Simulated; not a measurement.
# Infrared lines of KI

KI in the hexagonal space group P6₃/mmc, a = 4.703 Å and c = 8.293 Å. Zone-centre modes computed with LDA by linear response (a plane-wave cutoff of 420 eV and 6 × 6 × 4 k-points), at the computed lattice constants. Each line is drawn with a width of 8 cm⁻¹, chosen for the plot; the lines are those of transverse modes, and the longitudinal ones of polar modes lie higher.

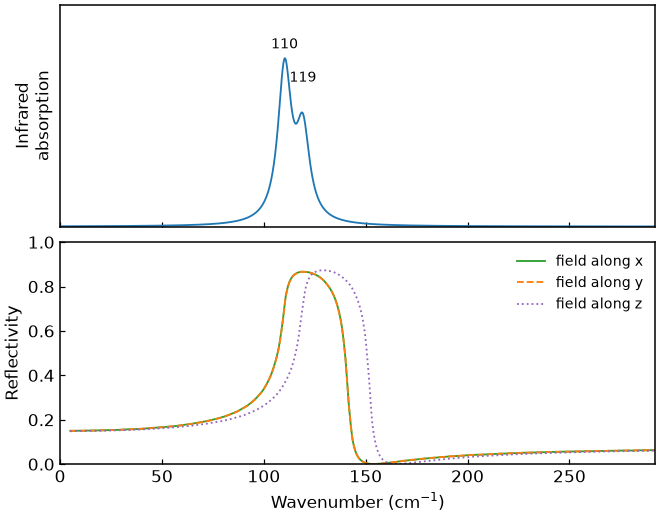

**At which wavenumber is the strongest infrared line?** 110.2 cm⁻¹.

**How many lines does the infrared spectrum show, counting those above 3 % of the strongest?** Two, although there are 9 optical modes at the zone centre.

```
frequency (cm⁻¹)  modes  infrared (strongest = 100)
            55.8      2                           0
            72.1      1                           0
            93.4      2                           0
           110.2      2                         100
           119.2      1                          57
           151.4      1                           0
```

With the field along x more than 80 % of the light is reflected from about 110 to 130 cm⁻¹: the reststrahlen band. The reflectivity treats each mode as an oscillator whose damping is assumed to be 2 % of its frequency.

KI normally takes another structure (Fm3̄m).

Cost of the run (DFPT phonons, LDA, KI, 4 atoms, k-mesh 6×6×4, cutoff 420 eV): 3.3 min of wall time on 2 threads of Arm Neoverse V2, shared host.
